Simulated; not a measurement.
## Single-point calculation, with input and output: GaAs

The run: single-point calculation of GaAs (slab, 8 atoms in the cell). Method and program: DFT, PBEsol, plane waves, PAW, no spin polarisation.

The structure derives from an entry of the Crystallography Open Database. Figures and captions count atoms from 1; the log counts them from 0 in places.

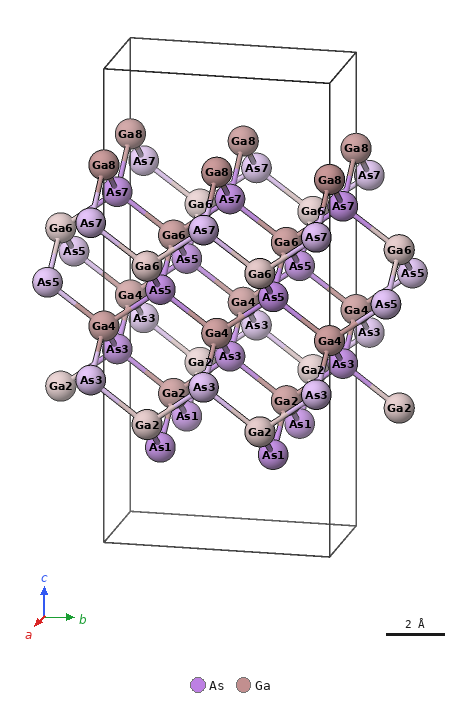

*The input geometry (ball-and-stick view of the 1 × 2 repeat of the cell, with the vacuum cut short, seen slightly off an axis; neighbours outside the cell are drawn fainter; atoms are numbered from 1 in the order of the input).*

Near neighbours in the crystal (not all of them lie inside the picture): As has 2 Ga at 2.43 Å; Ga has 4 As at 2.43 to 2.48 Å; As has 4 Ga at 2.43 to 2.51 Å; Ga has 2 As at 2.51 Å.

## Input
```yaml
crystal:
  lattice:
    - [4.0010046525, 0.0, 0.0]
    - [0.0, 4.0010046525, 0.0]
    - [0.0, 0.0, 24.9019813248]
  atoms:
    - { symbol: As, position: [0.0, 0.5, 0.3008652313] }
    - { symbol: Ga, position: [0.5, 0.5, 0.3561426727] }
    - { symbol: As, position: [0.5, 0.0, 0.4150203982] }
    - { symbol: Ga, position: [0.0, 0.0, 0.4704620587] }
    - { symbol: As, position: [0.0, 0.5, 0.5283539668] }
    - { symbol: Ga, position: [0.5, 0.5, 0.5844405743] }
    - { symbol: As, position: [0.5, 0.0, 0.6418473767] }
    - { symbol: Ga, position: [0.0, 0.0, 0.7028677213] }
basis:
  ecutwfc: "250 eV"
kpoints:
  mp_grid: { grid: [9, 9, 1] }
hamiltonian:
  xc: pbesol
scf:
  occupations: { method: gaussian, width: 0.05 }
output:
  forces: true
  eigenvalues: true
efield:
  axis: 3
  dipole_correction: true
  ramp_width: 0.04
```

Machine: 1 thread of Arm Neoverse V2, 24 GiB of memory available, shared host.

Run as:
```bash
dft run input.yaml --threads 1 --pin off --max-ram 2560MiB --backend cpu --events-out ev --progress --plain --runs-dir out
```

## What the program printed
```
Warning: basis.ecutwfc = 250 eV is below the records' recommended 420 eV, and the density's cutoff is lower with it unless basis.ecutrho_ratio is high enough to keep the records' density cutoff: compare with a run at a higher cutoff
Engine: dft, aarch64-unknown-linux-gnu
Pseudopotentials: kind: paw
Pseudopotential: As, paw, valence charge 15, recommended cutoff 420 eV (normal), As.paw
Pseudopotential: Ga, paw, valence charge 13, recommended cutoff 420 eV (normal), Ga.paw
Functional definition: PBEsol
  exchange = pbesol_x
  correlation = pbesol_c
Crystal: 8 atoms, lattice volume = 398.632 Å³
Basis set: ecut = 250 eV, 3569 PW (Γ), exchange–correlation on 48×48×270 points (8 copies of the dense FFT grid, shifted against one another)
Bands: 68, of which v1, the nominal top of the filled ones, is band 56 counted from 1 (55 counted from 0)
Symmetry: 4 space group operations
Space group: Pmm2 (ITA 25), of the structure as read, at distance tolerance 7.4e-5 Å
k-points: 25 of 81
Non-local potential: As, projectors of the file, l = 0: 2, l = 1: 2, l = 2: 3, l = 3: 1
Non-local potential: Ga, projectors of the file, l = 0: 2, l = 1: 2, l = 2: 3, l = 3: 1
PAW form: soft (Blöchl's): semilocal exchange-correlation on the pseudo side does not see the compensation charge
PAW frozen core: As, regenerated for the run's functional, and the local potential with it (the file was generated under x = pbe(κ = 0.804, μ = 0.2195149727645171), c = pbe(β = 0.06672455060314922))
PAW frozen core: Ga, regenerated for the run's functional, and the local potential with it (the file was generated under x = pbe(κ = 0.804, μ = 0.2195149727645171), c = pbe(β = 0.06672455060314922))
PAW one-centre angular grid: As, 590 points (default); XC on 64 Gauss nodes
PAW one-centre angular grid: Ga, 590 points (default); XC on 64 Gauss nodes
Initial density: superposition of atomic densities (neutral atoms: chi_scale 0, normalization atom), corrected by the library's trained network
Initial wavefunctions: pseudopotential atomic-orbital guess
Functional: x = pbesol(κ = 0.804, μ = 0.12345679012345678), c = pbesol(β = 0.046)
SCF iter   1: F=—  HF=-34217.451419 eV  |F-HF|=—  |Δ(HF+E_count)|=         —  Δρ=6.91e-3  dr2=5.24e-1  ethr=1.77e-3  p=0.101 e·Å  D=4.58e-2 V/Å  ΔV_dip=-1.14 eV  dr2_dipole=2.16e-1  V_vac-E_F(+/−)=4.62/5.76 eV  ⟨swp⟩=6.3  Hψ=5956  notcnv=0  defer=64
efield: sawtooth ramp at fractional position 0.9819 (placed from the atoms, in the widest stretch of the axis that holds none; the zero of the levels goes with the place), width 0.0400; the density the first Hamiltonian is built on has a dipole p = 0.101 e·Å; the dipole correction subtracts the counter field D = 4.58e-2 V/Å, which shifts the + side's vacuum level by -1.14 eV against the − side's; the planar-averaged density in the ramp window peaks in size at 8.1e-5 e/Å³
preconditioner: auto → LDOS  [insulator: Δε(μ)=0.075 eV  Ē_g=13.906 eV  σ=0.050 eV  W_gap=0.59  n_scr=68 (ndim 8)  ℏωp=15.8 eV  f_vac=0.495  D(μ)=3.30/eV (n_scr^D=8)  ε∞_Penn≈2.3  β→1.0]
SCF iter   2: F=—  HF=-34217.403850 eV  |F-HF|=—  |Δ(HF+E_count)|=   4.76e-2  Δρ=2.04e-2  dr2=1.04e0  ethr=4.68e-4  p=0.107 e·Å  D=4.85e-2 V/Å  ΔV_dip=-1.21 eV  dr2_dipole=7.95e-2  V_vac-E_F(+/−)=4.78/5.99 eV  ⟨swp⟩=3.0  Hψ=4585  notcnv=0  defer=145
SCF iter   3: F=—  HF=-34216.396024 eV  |F-HF|=—  |Δ(HF+E_count)|=    1.01e0  Δρ=1.66e-3  dr2=3.86e-2  ethr=4.68e-4  p=0.104 e·Å  D=4.70e-2 V/Å  ΔV_dip=-1.17 eV  dr2_dipole=1.55e-2  V_vac-E_F(+/−)=4.66/5.83 eV  ⟨swp⟩=3.0  Hψ=3233  notcnv=0  defer=145
SCF iter   4: F=—  HF=-34216.379720 eV  |F-HF|=—  |Δ(HF+E_count)|=   1.63e-2  Δρ=5.15e-4  dr2=4.29e-3  ethr=3.44e-5  p=0.105 e·Å  D=4.75e-2 V/Å  ΔV_dip=-1.18 eV  dr2_dipole=1.38e-3  V_vac-E_F(+/−)=4.65/5.83 eV  ⟨swp⟩=2.0  Hψ=2589  notcnv=0  defer=145
SCF iter   5: F=—  HF=-34216.378599 eV  |F-HF|=—  |Δ(HF+E_count)|=   1.12e-3  Δρ=2.48e-4  dr2=1.05e-3  ethr=3.83e-6  p=0.104 e·Å  D=4.73e-2 V/Å  ΔV_dip=-1.18 eV  dr2_dipole=1.24e-4  V_vac-E_F(+/−)=4.65/5.83 eV  ⟨swp⟩=2.0  Hψ=2965  notcnv=0  defer=145
SCF iter   6: F=—  HF=-34216.378600 eV  |F-HF|=—  |Δ(HF+E_count)|=   1.67e-6  Δρ=1.00e-4  dr2=2.47e-4  ethr=9.36e-7  p=0.104 e·Å  D=4.72e-2 V/Å  ΔV_dip=-1.18 eV  dr2_dipole=6.26e-5  V_vac-E_F(+/−)=4.65/5.83 eV  ⟨swp⟩=2.0  Hψ=1706  notcnv=0  defer=145
SCF iter   7: F=—  HF=-34216.378561 eV  |F-HF|=—  |Δ(HF+E_count)|=   3.96e-5  Δρ=3.18e-5  dr2=1.72e-5  ethr=2.21e-7  p=0.104 e·Å  D=4.71e-2 V/Å  ΔV_dip=-1.17 eV  dr2_dipole=7.15e-6  V_vac-E_F(+/−)=4.66/5.83 eV  ⟨swp⟩=2.0  Hψ=1843  notcnv=0  defer=145
SCF iter   8: F=—  HF=-34216.378623 eV  |F-HF|=—  |Δ(HF+E_count)|=   6.27e-5  Δρ=1.11e-5  dr2=1.13e-6  ethr=1.53e-8  p=0.104 e·Å  D=4.71e-2 V/Å  ΔV_dip=-1.17 eV  dr2_dipole=1.06e-8  V_vac-E_F(+/−)=4.66/5.83 eV  ⟨swp⟩=2.0  Hψ=2571  notcnv=0  defer=145
SCF iter   9: F=—  HF=-34216.378624 eV  |F-HF|=—  |Δ(HF+E_count)|=   7.40e-7  Δρ=4.73e-6  dr2=2.67e-7  ethr=1.01e-9  p=0.104 e·Å  D=4.71e-2 V/Å  ΔV_dip=-1.17 eV  dr2_dipole=6.65e-9  V_vac-E_F(+/−)=4.66/5.83 eV  ⟨swp⟩=2.0  Hψ=2457  notcnv=0  defer=145
SCF iter  10: F=-34216.378624 eV  HF=-34216.378624 eV  |F-HF|=1.54e-8  |Δ(HF+E_count)|=   1.34e-7  Δρ=2.29e-6  dr2=5.50e-8  ethr=8.93e-11  p=0.104 e·Å  D=4.70e-2 V/Å  ΔV_dip=-1.17 eV  dr2_dipole=4.73e-9  V_vac-E_F(+/−)=4.66/5.83 eV  ⟨swp⟩=13.0  Hψ=7337  notcnv=0
WARN: efield: at this solve's end the planar-averaged density reaches 7.98e-5 e/Å³ inside the ramp window [0.9417, 0.0620] (bound 1e-5 e/Å³), and -6.54e-5 e/Å³ on another of its planes; by the running means of the window's planes the mean density over a ramp is at most 2.29e-5 e/Å³, which is held to the bound (the quickstart, § The vacuum guard, A window that rings); the window's nearer edge stands 5.95 Å from this solve's nearest atom along the axis. Its work functions, free energy, forces, stress, dipole, levels and responses can be off, and this figure does not tell by how much. A short vacuum, a low `basis.ecutwfc` or `basis.ecutrho_ratio` and negative occupations (`scf.occupations.method`) can put density there. See the manual's quickstart, § The vacuum guard
SCF 1 converged in 10 iterations: F = -34216.378624 eV  dr2 = 5.50e-8
  greatest PAW one-centre occupation: 0.999 electrons in one spin orbital (limit 2), on the As atom at site 0 (counted from 0), in its partial waves of l = 2
```

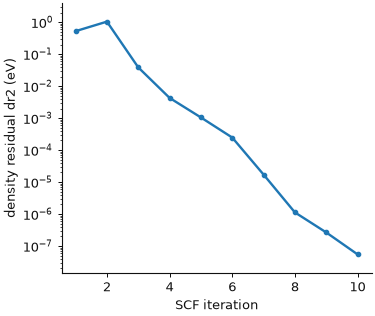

*Convergence of the self-consistent field: density residual dr2 against the SCF iteration.*

The residual falls almost steadily, with no more than small rises.

```
SCF converged after 10 iterations
Free energy (F): -34216.378624 eV
Harris-Foulkes:  -34216.378624 eV  (|F-HF|=1.54e-8)
Internal energy: -34216.373839 eV  (E = F + TS)
E sigma→0 (E₀):  -34216.376232 eV
Entropy (-TS):   -0.004785 eV (-0.598 meV/atom)
Fermi energy:    0.730563 eV
Dipole field:    D = 0.047106 V/Å  (p = 0.103773 e·Å, saw-weighted, corrected)
Work function:   Φ+ = 4.6581 eV   Φ− = 5.8316 eV
Levels:          The Fermi level and band energies are counted from a zero that moves with the ramp; work functions are not
Vacuum region:   at the solve's end the planar-averaged density reaches 7.98e-5 e/Å³ inside the ramp window [0.9417, 0.0620] (bound 1e-5 e/Å³), and -6.54e-5 e/Å³ on another of its planes; by the running means of the window's planes the mean density over a ramp is at most 2.29e-5 e/Å³, which is held to the bound (the quickstart, § The vacuum guard, A window that rings)
--- Per-component energies (eV) ---
  E_band       = -2134.344950
  E_kinetic    = 874.779008
  E_local      = -102926.100985  (includes V_loc(G=0)·N_el)
  E_nonlocal   = -863.053421
  E_hartree    = 51133.057752
  E_xc         = -584.864982
  E_vxc        = -543.479111  (∫ρ·V_xc dr)
  E_paw        = -15069.044395  (= ΣΔE_a)
  E_vpaw       = -943.045289  (= ΣTr[D̂ρ^β])
  E_aug_tail   = -0.116976  (compensation charges beyond the density's cutoff)
  E_efield     = 0.002444  (sawtooth field / dipole correction)
  E_vefield    = 0.517352  (∫n·V_field dr)
  E_ewald      = 33211.650089
  E_core_change = 7.317626  (= ΣΔE_core)
  E_smearing   = -0.004785  (= −TS)
  E_closure    = -0.000000  (closes the sum)
  Σ components = -34216.378624   (vs F -34216.378624, Δ=0.00e0)
--- Forces (eV/Å), atoms counted from 1 ---
  atom   1  As     0.00000000     0.00000000    -0.08599579
  atom   2  Ga     0.00000000     0.00000000     0.01874805
  atom   3  As     0.00000000     0.00000000    -0.04491102
  atom   4  Ga     0.00000000     0.00000000     0.03138232
  atom   5  As     0.00000000     0.00000000    -0.04867577
  atom   6  Ga     0.00000000     0.00000000     0.06820336
  atom   7  As     0.00000000     0.00000000     0.06351236
  atom   8  Ga     0.00000000     0.00000000    -0.00252187
  max |Σ_I F_I| component: 2.58e-4 eV/Å
--- Band table (eV; the first three rows and the last of 25) ---
  k-point 0: bands = ["-35.4473", "-35.4419", "-35.4347", "-35.4311", "-35.4263", "-35.3529", "-35.3512", "-35.3149", "-35.2857", "-35.2785", "-35.2240", "-35.2207", "-35.2107", "-35.1973", "-35.1951", "-35.0320", "-35.0046", "-34.9807", "-34.8785", "-34.8724", "-15.1624", "-15.1138", "-15.1065", "-15.0759", "-15.0560", "-14.9477", "-14.9257", "-14.8924", "-14.8844", "-14.8663", "-14.8569", "-14.8529", "-14.8379", "-14.7985", "-14.7763", "-14.4447", "-14.4190", "-14.3791", "-14.3598", "-14.3343", "-11.7240", "-11.0076", "-10.2020", "-9.1978", "-5.5830", "-4.1660", "-2.4161", "-1.6498", "-1.6025", "-0.8895", "-0.8186", "-0.5225", "-0.0443", "0.1278", "0.6871", "1.0856", "1.8694", "2.3608", "2.5252", "2.6964", "3.1900", "3.4929", "3.5956", "4.2780", "4.4125", "5.1021", "5.2543", "6.1425"]
  k-point 1: bands = ["-35.4525", "-35.4453", "-35.4385", "-35.4322", "-35.4287", "-35.3576", "-35.3547", "-35.3205", "-35.2870", "-35.2801", "-35.2296", "-35.2245", "-35.2151", "-35.1982", "-35.1969", "-35.0333", "-35.0056", "-34.9852", "-34.8843", "-34.8763", "-15.1660", "-15.1247", "-15.1166", "-15.0835", "-15.0589", "-14.9451", "-14.9275", "-14.9023", "-14.8947", "-14.8713", "-14.8649", "-14.8597", "-14.8391", "-14.8082", "-14.7833", "-14.4490", "-14.4265", "-14.3898", "-14.3671", "-14.3378", "-11.6354", "-10.9309", "-10.1538", "-9.1969", "-5.5384", "-4.2493", "-2.7614", "-1.9571", "-1.5727", "-1.3160", "-0.9370", "-0.8291", "-0.0208", "0.4367", "0.6610", "0.8208", "1.5753", "2.5580", "2.8330", "3.0282", "3.2875", "3.6371", "4.0665", "4.1620", "4.7612", "5.1705", "5.3515", "5.8569"]
  k-point 2: bands = ["-35.4492", "-35.4443", "-35.4392", "-35.4247", "-35.4210", "-35.3589", "-35.3507", "-35.3172", "-35.2792", "-35.2742", "-35.2260", "-35.2226", "-35.2158", "-35.1936", "-35.1863", "-35.0297", "-34.9938", "-34.9858", "-34.8808", "-34.8747", "-15.1621", "-15.1290", "-15.1098", "-15.0758", "-15.0393", "-14.9390", "-14.9175", "-14.9079", "-14.8880", "-14.8681", "-14.8510", "-14.8460", "-14.8216", "-14.8017", "-14.7798", "-14.4562", "-14.4170", "-14.3827", "-14.3621", "-14.3166", "-11.3775", "-10.7161", "-10.0369", "-9.2103", "-5.4533", "-4.5383", "-3.5358", "-2.6352", "-2.1989", "-1.3457", "-1.0449", "-0.6575", "0.0403", "0.2429", "0.5837", "0.7182", "0.9630", "2.3358", "2.8794", "3.2039", "3.3642", "3.7725", "5.0422", "5.2280", "5.3711", "5.5824", "5.7973", "6.2054"]
  k-point 24: bands = ["-35.4532", "-35.4509", "-35.4400", "-35.4351", "-35.4294", "-35.3603", "-35.3562", "-35.3214", "-35.2907", "-35.2839", "-35.2309", "-35.2263", "-35.2169", "-35.2072", "-35.1956", "-35.0437", "-35.0028", "-34.9869", "-34.8854", "-34.8785", "-15.1711", "-15.1676", "-15.1078", "-15.0728", "-15.0696", "-14.9428", "-14.9351", "-14.9182", "-14.8907", "-14.8731", "-14.8694", "-14.8544", "-14.8488", "-14.8374", "-14.7669", "-14.4674", "-14.4319", "-14.4027", "-14.3494", "-14.3444", "-9.6487", "-9.4934", "-9.3636", "-8.5060", "-5.9923", "-5.7985", "-5.3023", "-4.8438", "-2.6699", "-2.5488", "-2.1090", "-2.0194", "-1.8965", "-1.6396", "-0.1027", "-0.0104", "0.4493", "1.1593", "2.9540", "3.2494", "3.6053", "3.7085", "4.7055", "4.9114", "5.7290", "5.9459", "6.6790", "7.1843"]
```

## Key numbers

| quantity | value |
| --- | --- |
| outcome | converged |
| electrons treated | 112 |
| free energy | −34216.3786 eV |
| Fermi energy | 0.731 eV |
| gap on the k-point mesh | none (metallic) |
| largest force (length of the vector) | 0.086 eV/Å |
| wall time | 29 s |
| peak memory | 0.51 GiB |

Settings chosen away from the usual ones: basis.ecutwfc set to 250 eV (from 420). These settings are looser than, or depart from, a standard set-up, so the numbers are not reference values for this system. Warnings of the run: the cutoff is below the recommended one; the density in the vacuum is higher than it should be, so vacuum levels may be off.
